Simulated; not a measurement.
**I_C in SiC (P6_3mc), charge 0**

One charge state (0) of a substitutional impurity in SiC (P6_3mc), run in a cell of 108 host atoms with 1 C taken out and 1 I put in.

Program: an electronic-structure code. Level of theory: plane-wave PAW DFT, r2SCAN; relaxation and single points of a defect supercell. Results are calculated unless marked as measured.

**1. The structure**

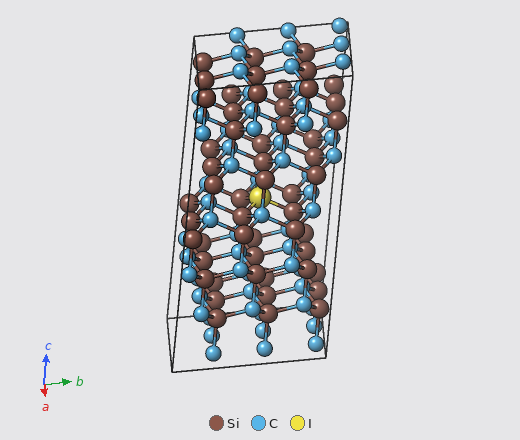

The cell as given, slightly off an axis (silicon brown, carbon blue, iodine yellow). Bonds to atoms that aren't drawn are left out. Some periodic images of atoms are drawn too.

The cell holds 108 atoms: 54 Si, 53 C and 1 I. Cell: a = 9.236 Å, b = 9.236 Å, c = 15.108 Å, α = 90.0°, β = 90.0°, γ = 120.0°. It derives from SiC (space group P6_3mc). Nearest the centre at fractional (0.556, 0.444, 0.542): I59 at 0.00 Å, Si89 at 1.89 Å, Si53 at 1.89 Å, Si101 at 1.89 Å, Si51 at 1.89 Å, C23 at 3.08 Å, C47 at 3.08 Å, C11 at 3.08 Å.

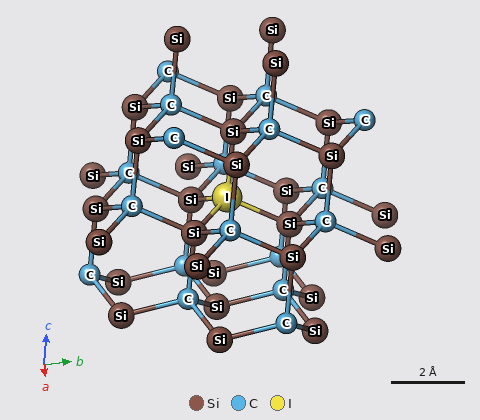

The atoms within 5 Å of the centre.

Known beforehand: the electronic dielectric constant, (7.09, 7.09, 7.35), and the static one, (10.43, 10.43, 10.95), computed on the host (DFPT, PBEsol, on the r2SCAN cell), and a cell off the functional's own equilibrium shifts the ionic part.

The cell's shortest repeat is 9.2 Å.

Spin is on, and the cell's moment is fixed at 1 μB.

**2. Geometry, r2SCAN**

Random displacements of about 0.05 Å break the site symmetry at the start, so that the relaxation can reach a distorted minimum if there is one. Forces are taken at one point at (¼, ¼, ¼). The electron count is odd, so at least one spin is unpaired; this run locks the moment at 1 μB.

File q0_M1.relax/input.yaml:

```yaml
crystal:
  lattice:
    - [9.23599493, 0.0, 0.0]
    - [-4.61799746, 7.99860624, 0.0]
    - [0.0, 0.0, 15.1078644]
  atoms:
    - { symbol: Si, position: [0.11111111, 0.22222222, 0.8329854] }
    - { symbol: Si, position: [0.22222222, 0.11111111, 0.3329854] }
    - { symbol: Si, position: [0.22222222, 0.11111111, 0.66650102] }
[... 1 atom line left out ...]
    - { symbol: Si, position: [0.0, 0.0, 0.49972248] }
[... 3 atom lines left out ...]
    - { symbol: C, position: [0.11111111, 0.22222222, 0.70799668] }
[... 1 atom line left out ...]
    - { symbol: C, position: [0.22222222, 0.11111111, 0.54152848] }
[... 2 atom lines left out ...]
    - { symbol: Si, position: [0.22222222, 0.44444444, 0.3329854] }
    - { symbol: Si, position: [0.22222222, 0.44444444, 0.66650102] }
[... 1 atom line left out ...]
    - { symbol: Si, position: [0.0, 0.33333333, 0.49972248] }
[... 5 atom lines left out ...]
    - { symbol: C, position: [0.22222222, 0.44444444, 0.54152848] }
[... 5 atom lines left out ...]
    - { symbol: Si, position: [0.0, 0.66666667, 0.49972248] }
[... 2 atom lines left out ...]
    - { symbol: C, position: [0.0, 0.66666667, 0.37436694] }
[... 4 atom lines left out ...]
    - { symbol: Si, position: [0.44444444, 0.22222222, 0.8329854] }
    - { symbol: Si, position: [0.55555556, 0.11111111, 0.3329854] }
    - { symbol: Si, position: [0.55555556, 0.11111111, 0.66650102] }
[... 1 atom line left out ...]
    - { symbol: Si, position: [0.33333333, 0.0, 0.49972248] }
[... 2 atom lines left out ...]
    - { symbol: C, position: [0.33333333, 0.0, 0.37436694] }
    - { symbol: C, position: [0.44444444, 0.22222222, 0.70799668] }
[... 1 atom line left out ...]
    - { symbol: C, position: [0.55555556, 0.11111111, 0.54152848] }
[... 1 atom line left out ...]
    - { symbol: Si, position: [0.44444444, 0.55555556, 0.8329854] }
    - { symbol: Si, position: [0.55555556, 0.44444444, 0.3329854] }
    - { symbol: Si, position: [0.55555556, 0.44444444, 0.66650102] }
[... 1 atom line left out ...]
    - { symbol: Si, position: [0.33333333, 0.33333333, 0.49972248] }
[... 2 atom lines left out ...]
    - { symbol: C, position: [0.33333333, 0.33333333, 0.37436694] }
    - { symbol: C, position: [0.44444444, 0.55555556, 0.70799668] }
[... 1 atom line left out ...]
    - { symbol: I, position: [0.55555556, 0.44444444, 0.54152848] }
[... 2 atom lines left out ...]
    - { symbol: Si, position: [0.55555556, 0.77777778, 0.3329854] }
    - { symbol: Si, position: [0.55555556, 0.77777778, 0.66650102] }
[... 1 atom line left out ...]
    - { symbol: Si, position: [0.33333333, 0.66666667, 0.49972248] }
[... 2 atom lines left out ...]
    - { symbol: C, position: [0.33333333, 0.66666667, 0.37436694] }
[... 2 atom lines left out ...]
    - { symbol: C, position: [0.55555556, 0.77777778, 0.54152848] }
[... 5 atom lines left out ...]
    - { symbol: Si, position: [0.66666667, 0.0, 0.49972248] }
[... 3 atom lines left out ...]
    - { symbol: C, position: [0.77777778, 0.22222222, 0.70799668] }
[... 3 atom lines left out ...]
    - { symbol: Si, position: [0.77777778, 0.55555556, 0.8329854] }
    - { symbol: Si, position: [0.88888889, 0.44444444, 0.3329854] }
    - { symbol: Si, position: [0.88888889, 0.44444444, 0.66650102] }
[... 1 atom line left out ...]
    - { symbol: Si, position: [0.66666667, 0.33333333, 0.49972248] }
[... 2 atom lines left out ...]
    - { symbol: C, position: [0.66666667, 0.33333333, 0.37436694] }
    - { symbol: C, position: [0.77777778, 0.55555556, 0.70799668] }
[... 1 atom line left out ...]
    - { symbol: C, position: [0.88888889, 0.44444444, 0.54152848] }
[... 2 atom lines left out ...]
    - { symbol: Si, position: [0.88888889, 0.77777778, 0.3329854] }
    - { symbol: Si, position: [0.88888889, 0.77777778, 0.66650102] }
[... 1 atom line left out ...]
    - { symbol: Si, position: [0.66666667, 0.66666667, 0.49972248] }
[... 2 atom lines left out ...]
    - { symbol: C, position: [0.66666667, 0.66666667, 0.37436694] }
    - { symbol: C, position: [0.77777778, 0.88888889, 0.70799668] }
[... 1 atom line left out ...]
    - { symbol: C, position: [0.88888889, 0.77777778, 0.54152848] }
    - { symbol: C, position: [0.77777778, 0.88888889, 0.04152848] }
  host:
    repeats: [3, 3, 1]
    atoms:
      - { symbol: Si, position: [0.33333333, 0.66666667, 0.8329854] }
      - { symbol: Si, position: [0.66666667, 0.33333333, 0.3329854] }
      # ... 10 more atoms of the perfect host
basis:
  ecutwfc: 500
  xc_grid: 2
hamiltonian:
  xc: r2scan
  pseudopotentials: { kind: paw, paw: { folder: soft_1 } }
kpoints:
  mp_grid: { grid: [1, 1, 1], shift: [0.25, 0.25, 0.25] }
magnetization:
  spin_polarized: true
  initial_magnetization: 1
  spin_locking: { lock_magnetization: hard }
scf:
  occupations: { method: fixed }
  max_iter: 60
output:
  forces: true
  charged_corrections:
    epsilon: [7.09, 7.09, 7.35]
    static_epsilon: [10.43, 10.43, 10.95]
    defect_position: [0.555556, 0.444444, 0.541528]
relax:
  f_tol: 0.02
  max_steps: 80
  random_displacement: { amplitude: 0.05, seed: 9512 }
checkpoint:
  write: "../q0_M1.relax.run"
  compress: false
  write_wavefunctions: true
  write_every: 100000
```

Started as:

```
dft run input.yaml --threads 4 --pin off --max-ram 15073MiB --backend cpu --events-out ev --progress --plain --runs-dir out
```

Numbers of over 12 decimals in the logs are rounded to 6 here.

Output:

```text
[... repeated set-up lines and file paths are left out, and long positions are rounded to six places ...]
Warning: This run holds its total moment fixed (magnetization.spin_locking.lock_magnetization: hard) and mixes its density by anderson or broyden (scf.mixing.algorithm, typed or taken by auto). [...]
Engine: dft, x86_64-unknown-linux-gnu
Pseudopotentials: kind: paw
Pseudopotential: Si, paw, valence charge 4, recommended cutoff 500 eV (meta_gga), soft_1/Si.paw
Pseudopotential: C, paw, valence charge 4, recommended cutoff 500 eV (meta_gga), soft_1/C.paw
Pseudopotential: I, paw, valence charge 17, recommended cutoff 500 eV (meta_gga), soft_1/I.paw
Functional definition: r2SCAN
  parameter k0 = 0.174
  parameter k1 = 0.065
  parameter a1 = 4.9479
  exchange = r2scan_x(k0 = k0, k1 = k1, a1 = a1)
  correlation = r2scan_c
Crystal: 108 atoms, lattice volume = 1116.095 Å³
Basis set: ecut = 500 eV, 28399 PW (Γ), exchange–correlation on 144×144×240 points (8 copies of the dense FFT grid, shifted against one another)
Bands: 331, of which v1, the nominal top of the filled ones, is band 223 counted from 1 (222 counted from 0)
Symmetry: 1 space group operations
k-points: 1
Non-local potential: Si, projectors of the file, l = 0: 2, l = 1: 2, l = 2: 1
Non-local potential: C, projectors of the file, l = 0: 2, l = 1: 2, l = 2: 1
Non-local potential: I, projectors of the file, l = 0: 2, l = 1: 2, l = 2: 2, l = 3: 1
PAW form: soft (Blöchl's): semilocal exchange-correlation on the pseudo side does not see the compensation charge
PAW frozen core: Si, regenerated for the run's functional (the file was generated under x = pbe(κ = 0.804, μ = 0.219515), c = pbe(β = 0.066725))
PAW frozen core: C, regenerated for the run's functional (the file was generated under x = pbe(κ = 0.804, μ = 0.219515), c = pbe(β = 0.066725))
PAW frozen core: I, regenerated for the run's functional (the file was generated under x = pbe(κ = 0.804, μ = 0.219515), c = pbe(β = 0.066725))
PAW one-centre angular grid: Si, 302 points (default); XC on 160 Gauss nodes
PAW one-centre angular grid: C, 302 points (default); XC on 219 of its mesh's 2255 points in the sphere
PAW one-centre angular grid: I, 590 points (default); XC on 160 Gauss nodes
Initial density: superposition of atomic densities (chi_scale 0.1, normalization cell, long waves kept (reshape's long-wave potential 0.41 eV rms))
Starting moments: Σ|m| = 1 μB on 108 of 108 sites
Initial wavefunctions: pseudopotential atomic-orbital guess
Functional: x = r2scan, c = r2scan; τ floored in thin density (d = 2e-4 eV/Å³)
SCF iter   1: F=—  HF=-55461.224224 eV  |F-HF|=—  |Δ(HF+E_count)|=         —  Δρ=7.28e-2 (↑7.23e-2 ↓7.28e-2)  dr2=3.48e2  dr2_τ=7.49e0  dr2_m=5.49e-3  M=1.000 μB ∫|m|=1.002 μB  β_m=1.20  ethr=3.10e-3  ⟨swp⟩=5.0  Hψ=2246  notcnv=0  defer=210
preconditioner: auto → Resta (q_TF=auto, 2.341 Å⁻¹)  ε∞=3.8  [insulator: Δε(μ)=0.072 eV  Ē_g=13.779 eV  n_scr=244 (ndim 8)  ℏωp=23.2 eV  f_vac=0.000  ε∞_Penn≈3.8]
spin=Collinear: Resta preconditioning applied to the charge; magnetization (m = ρ↑ − ρ↓) channel mixes plain (no charge-response kernel on spin).
SCF iter   2: F=—  HF=-55397.117505 eV  |F-HF|=—  |Δ(HF+E_count)|=    6.41e1  Δρ=4.23e-2 (↑4.23e-2 ↓4.23e-2)  dr2=1.02e2  dr2_τ=3.99e-1  dr2_m=1.99e-2  M=1.000 μB ∫|m|=1.138 μB  β_m=1.20  ethr=3.10e-3  ⟨swp⟩=5.0  Hψ=1156  notcnv=0  defer=210  κ⁻¹=1.0e0(r=1)
SCF iter   3: F=—  HF=-55378.357877 eV  |F-HF|=—  |Δ(HF+E_count)|=    1.88e1  Δρ=1.85e-2 (↑1.85e-2 ↓1.84e-2)  dr2=1.35e1  dr2_τ=4.34e-2  dr2_m=1.08e-2  M=1.000 μB ∫|m|=1.322 μB  β_m=1.20  ethr=3.10e-3  ⟨swp⟩=6.0  Hψ=1504  notcnv=0  defer=212  κ⁻¹=1.2e-1(r=2)
SCF iter   4: F=—  HF=-55378.778555 eV  |F-HF|=—  |Δ(HF+E_count)|=   4.21e-1  Δρ=1.10e-2 (↑1.10e-2 ↓1.10e-2)  dr2=3.44e0  dr2_τ=1.58e-2  dr2_m=2.04e-3  M=1.000 μB ∫|m|=1.217 μB  β_m=1.20  ethr=3.03e-3  ⟨swp⟩=3.0  Hψ=1030  notcnv=0  defer=211  κ⁻¹=5.8e-3(r=3)
SCF iter   5: F=—  HF=-55379.306887 eV  |F-HF|=—  |Δ(HF+E_count)|=   5.28e-1  Δρ=3.66e-3 (↑3.60e-3 ↓3.66e-3)  dr2=4.16e-1  dr2_τ=2.46e-3  dr2_m=4.20e-3  M=1.000 μB ∫|m|=1.194 μB  β_m=1.20  ethr=7.72e-4  ⟨swp⟩=4.5  Hψ=911  notcnv=0  defer=213  κ⁻¹=7.5e-4(r=4)
SCF iter   6: F=—  HF=-55379.377507 eV  |F-HF|=—  |Δ(HF+E_count)|=   7.06e-2  Δρ=1.30e-3 (↑1.30e-3 ↓1.27e-3)  dr2=5.32e-2  dr2_τ=3.50e-4  dr2_m=1.81e-3  M=1.000 μB ∫|m|=1.193 μB  β_m=1.20  ethr=9.35e-5  ⟨swp⟩=4.0  Hψ=911  notcnv=0  defer=213  κ⁻¹=4.1e-4(r=5)
SCF iter   7: F=—  HF=-55379.387681 eV  |F-HF|=—  |Δ(HF+E_count)|=   1.02e-2  Δρ=5.31e-4 (↑5.31e-4 ↓5.12e-4)  dr2=8.04e-3  dr2_τ=5.82e-5  dr2_m=7.25e-5  M=1.000 μB ∫|m|=1.177 μB  β_m=1.20  ethr=1.20e-5  ⟨swp⟩=4.5  Hψ=813  notcnv=0  defer=213  κ⁻¹=4.2e-5(r=6)
SCF iter   8: F=—  HF=-55379.388837 eV  |F-HF|=—  |Δ(HF+E_count)|=   1.16e-3  Δρ=3.44e-4 (↑3.38e-4 ↓3.44e-4)  dr2=2.93e-3  dr2_τ=2.09e-5  dr2_m=6.99e-6  M=1.000 μB ∫|m|=1.169 μB  β_m=1.20  ethr=1.81e-6  ⟨swp⟩=3.0  Hψ=1103  notcnv=0  defer=213  κ⁻¹=6.6e-6(r=7)
SCF iter   9: F=—  HF=-55379.389785 eV  |F-HF|=—  |Δ(HF+E_count)|=   9.48e-4  Δρ=1.18e-4 (↑1.18e-4 ↓1.16e-4)  dr2=4.01e-4  dr2_τ=2.16e-6  dr2_m=3.53e-6  M=1.000 μB ∫|m|=1.171 μB  β_m=1.20  ethr=6.59e-7  ⟨swp⟩=2.5  Hψ=895  notcnv=0  defer=213  κ⁻¹=9.9e-7(r=8)
[...]
relax step  11: F+E_penalty+E_count = -55401.57670060 eV  Δ(F+E_penalty+E_count) = -2.700e-3 eV  max|allowed force component| = 5.342e-2 eV/Å  Δτ_max = 0.0146 Å  (6 SCF iters, dr2 threshold 1.51e-5 eV, accepted)
relax step  12: F+E_penalty+E_count = -55401.57752729 eV  Δ(F+E_penalty+E_count) = -8.267e-4 eV  max|allowed force component| = 6.774e-2 eV/Å  Δτ_max = 0.0083 Å  (9 SCF iters, accepted)
relax step  13: F+E_penalty+E_count = -55401.57771744 eV  Δ(F+E_penalty+E_count) = -1.901e-4 eV  max|allowed force component| = 2.907e-2 eV/Å  Δτ_max = 0.0064 Å  (8 SCF iters, dr2 threshold 6.35e-7 eV, accepted)
[...]
relax step  14: F+E_penalty+E_count = -55401.57780622 eV  Δ(F+E_penalty+E_count) = -8.878e-5 eV  max|allowed force component| = 1.073e-2 eV/Å  Δτ_max = 0.0015 Å  (7 SCF iters, accepted)
NSCF: frozen V_eff on 1 k-points
the band table was solved once a step of the walk had ended and its energy, with any forces and stress, was formed, with the checks that follow a solve (3544 applications of the Hamiltonian). They found nothing against the state; [...]
iter 1 solved again at ethr=1.77e-12 eV; its pass at ethr=3.10e-3 eV (dr2=7.89e-9 eV) is discarded
SCF iter   1: F=—  HF=-55401.577806 eV  |F-HF|=—  |Δ(HF+E_count)|=         —  Δρ=5.13e-7 (↑4.97e-7 ↓5.13e-7)  dr2=7.87e-9  dr2_τ=3.57e-11  dr2_m=3.26e-10  M=1.000 μB ∫|m|=2.109 μB  β_m=1.20  ethr=1.77e-12  ⟨swp⟩=2.0  Hψ=2275  notcnv=0
SCF iter   2: F=-55401.577806 eV  HF=-55401.577806 eV  |F-HF|=1.77e-9  |Δ(HF+E_count)|=   3.31e-9  Δρ=3.66e-7 (↑3.58e-7 ↓3.66e-7)  dr2=4.43e-9  dr2_τ=1.64e-11  dr2_m=5.27e-11  M=1.000 μB ∫|m|=2.109 μB  ethr=1.77e-12  ⟨swp⟩=3.0  Hψ=1280  notcnv=0
SCF 15 converged in 2 iterations: F = -55401.577806 eV  dr2 = 4.43e-9
NSCF: frozen V_eff on 1 k-points
the band table was solved once a step of the walk had ended and its energy, with any forces and stress, was formed, with the checks that follow a solve (2149 applications of the Hamiltonian). They found nothing against the state; [...]
SCF converged after 2 iterations
Stability not checked: this state was not tested for a lower state beside it, because the mixer in use, unlike msr1, does not test its closes by its own steps (another_mixer; see scf.mixing.algorithm and scf.lower_state_search)
Magnetization: 1.0000 μB (223.0000 up, 222.0000 down)
Absolute magnetization: 2.1155 μB (∫|ρ↑−ρ↓|, with the PAW one-centre terms)
Spin contamination: 0.3599 ħ² per cell (⟨S²⟩ above its minimum at these occupations)
Per-site moments (μB) at R_I (Å): [(-9.716460858281024e-5, 0.774824), (0.0019821, 0.768795), (0.00164012, 0.773550), [... 105 left out ...]
Free energy (F): -55401.577806 eV
Harris-Foulkes:  -55401.577806 eV  (|F-HF|=1.77e-9)
Internal energy: -55401.577806 eV  (E = F + TS)
E sigma→0 (E₀):  -55401.577806 eV
Fermi energy:    11.900716 (↑ 11.900716, ↓ 11.665769) eV
--- Per-component energies (eV) ---
  E_band       = 1121.881408
  E_kinetic    = 7323.940019
  E_local      = -7272.133467  (includes V_loc(G=0)·N_el)
  E_nonlocal   = 2480.313653
  E_hartree    = 2784.267343
  E_xc         = -5547.322456
  E_vxc        = -6438.967063  (∫ρ·V_xc dr)
  E_paw        = -38180.639753  (= ΣΔE_a)
  E_vpaw       = -840.572122  (= ΣTr[D̂ρ^β])
  E_aug_tail   = 0.000164  (compensation charges beyond the density's cutoff)
  E_vtau       = 300.765713  (kinetic-family band-sum trace: ∫τ·v_τ [+ j·A + Jᵃ·Aᵃ] dr)
  E_ewald      = -16984.635996
  E_core_change = -5.367313  (= ΣΔE_core)
  E_smearing   = -0.000000  (= −TS)
  E_closure    = 0.000000  (closes the sum)
  Σ components = -55401.577806   (vs F -55401.577806, Δ=0.00e0)
--- Forces (eV/Å), atoms counted from 1 ---
  atom   1  Si     0.00021910    -0.00019038    -0.00052834
  atom   2  Si     0.00013036     0.00102838     0.00079937
  [... 8 atoms left out ...]
  atom  11  C      0.00142062     0.00062445     0.00120753
  [... 11 atoms left out ...]
  atom  23  C      0.00112959     0.00104287     0.00071448
  [... 23 atoms left out ...]
  atom  47  C     -0.00229656     0.00207497     0.00058709
  [... 3 atoms left out ...]
  atom  51  Si    -0.00044074     0.00046199    -0.01092433
  [... 1 atom left out ...]
  atom  53  Si     0.00072522     0.00015273     0.00083288
  [... 5 atoms left out ...]
  atom  59  I     -0.00624390    -0.00221290     0.00312141
  [... 11 atoms left out ...]
  atom  71  C     -0.00124690    -0.00064703     0.00023071
  [... 17 atoms left out ...]
  atom  89  Si     0.00350303    -0.00220924    -0.00343112
  [... 11 atoms left out ...]
  atom 101  Si    -0.00099767     0.00086121    -0.00026250
  [... 5 atoms left out ...]
  atom 107  C      0.00139775     0.00093212     0.00054005
  [... 1 atom left out ...]
  max |Σ_I F_I| component: 1.73e-2 eV/Å
--- Band table (eV) ---
  k-point 0 ↑: bands = ["-37.1861", "-37.1722", "-37.1451", "-37.1263", [... 323 left out ...] "18.4189", "18.4385", "18.4794", "18.4955"]
  k-point 0 ↓: bands = ["-37.1833", "-37.1703", "-37.1383", "-37.1193", [... 323 left out ...] "18.4417", "18.4553", "18.4909", "18.5060"]
--- Relaxed structure (14 steps of the walk, 14 accepted, 0 SCFs on fresh bases) ---
  F+E_penalty+E_count = -55401.57780622 eV   max|allowed force component| = 1.073e-2 eV/Å
  atoms:
    - { symbol: Si, position: [0.111626, 0.221411, 0.833369] }
    - { symbol: Si, position: [0.219561, 0.109515, 0.328984] }
    [... 8 atoms left out ...]
    - { symbol: C, position: [0.218901, 0.104180, 0.543590] }
    [... 11 atoms left out ...]
    - { symbol: C, position: [0.217486, 0.447393, 0.542702] }
    [... 23 atoms left out ...]
    - { symbol: C, position: [0.550200, 0.104572, 0.543414] }
    [... 3 atoms left out ...]
    - { symbol: Si, position: [0.556180, 0.444462, 0.707796] }
    [... 1 atom left out ...]
    - { symbol: Si, position: [0.258691, 0.296892, 0.485910] }
    [... 5 atoms left out ...]
    - { symbol: I, position: [0.549941, 0.436867, 0.543452] }
    [... 11 atoms left out ...]
    - { symbol: C, position: [0.555446, 0.782997, 0.541136] }
    [... 17 atoms left out ...]
    - { symbol: Si, position: [0.704193, 0.296617, 0.485376] }
    [... 11 atoms left out ...]
    - { symbol: Si, position: [0.693524, 0.719925, 0.489490] }
    [... 5 atoms left out ...]
    - { symbol: C, position: [0.894921, 0.782843, 0.542003] }
    [... 1 atom left out ...]
```

Wall time 7 min (4 threads of Intel Xeon 6975P-C (Granite Rapids), shared host); peak memory 5.5 GiB.

Step by step:

```tsv
step	energy less that of the first step (eV)	largest force component (eV/Å)
1	0.0000	24.5663
2	-12.1634	10.3151
3	-19.7252	5.1994
4	-21.8056	1.0401
5	-22.0991	0.5537
6	-22.1233	0.5472
7	-22.1730	0.1521
8	-22.1774	0.1274
9	-22.1816	0.1090
10	-22.1840	0.1436
11	-22.1867	0.0534
12	-22.1876	0.0677
13	-22.1877	0.0291
14	-22.1878	0.0107
```

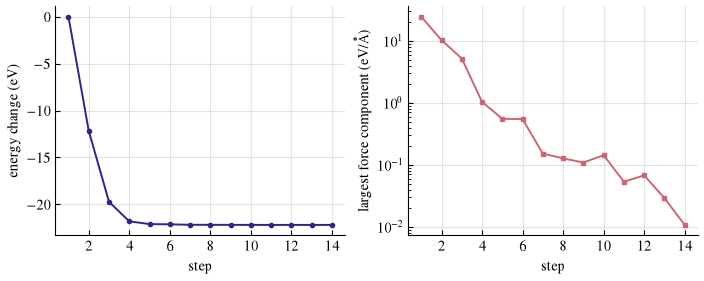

Energy and largest force along the relaxation.

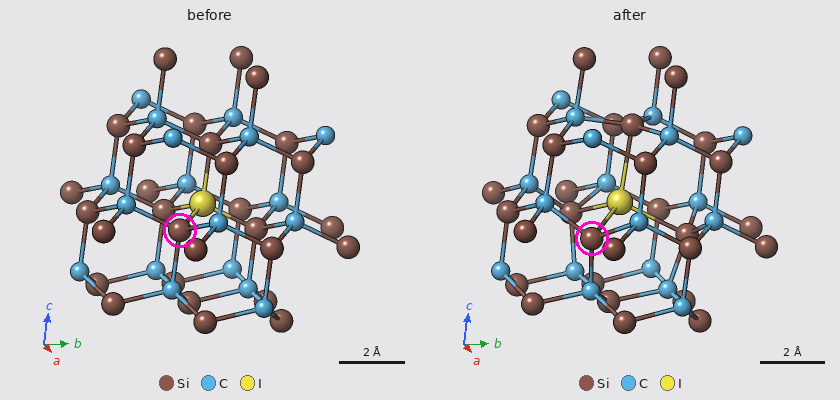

Before and after: the atoms that start within 5 Å of the centre. Si89, which moves most, is ringed if it is among them.

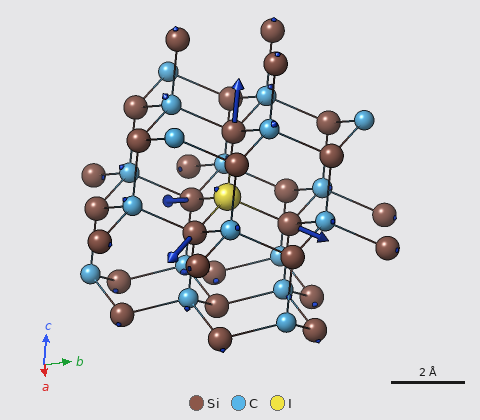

Displacements in the relaxation from the typed sites near the centre, exaggerated, the mean shift taken out; the longest in the cell stands for 0.63 Å.

The atoms that moved most (Å, from the sites as typed, ahead of the random displacement, the mean shift of all atoms taken out):

```tsv
atom	dx	dy	dz	length
Si89	0.518	-0.292	-0.213	0.632
Si53	-0.520	-0.290	-0.205	0.629
Si51	0.007	0.001	0.628	0.628
Si101	0.004	0.427	-0.151	0.453
C45	0.005	-0.058	0.071	0.092
C56	-0.046	-0.005	-0.077	0.090
C93	0.056	0.033	0.062	0.090
C57	-0.041	0.028	0.062	0.079
```

The largest force component ends at 0.0107 eV/Å, within the tolerance of 0.02 eV/Å. The energy fell by 22.19 eV, counted from the randomly displaced start.

Neighbours of I59 at the end:

```tsv
atom	distance (Å)
Si101	2.406
Si51	2.484
Si53	2.487
Si89	2.515
C11	3.065
C47	3.070
C45	3.110
C23	3.120
C95	3.130
C57	3.142
C93	3.167
C71	3.172
C92	3.175
C56	3.179
```

Among the atoms that came to bonding distance: Si89–Si17 2.56 Å (from 3.08); Si89–Si77 2.55 Å (from 3.08); Si53–Si5 2.56 Å (from 3.08).

(Part 1 of 2 ends here.)

[Logs are printed without paths, hosts, clocks, repeated set-up lines and the standing remarks that a program may print on its own settings, such as how far it seeks lower states.]

[Hosts, paths, dates, database ids (printed as entryN), source tags and the programs' standing remarks are cut or masked in the printed files.]

[A defect's name tells the site on which it was built; relaxed atoms can leave that site.]

[For some hosts the program warned that the k-mesh of the response run may be too coarse for force constants and the static dielectric constant; such warnings are not shown here.]
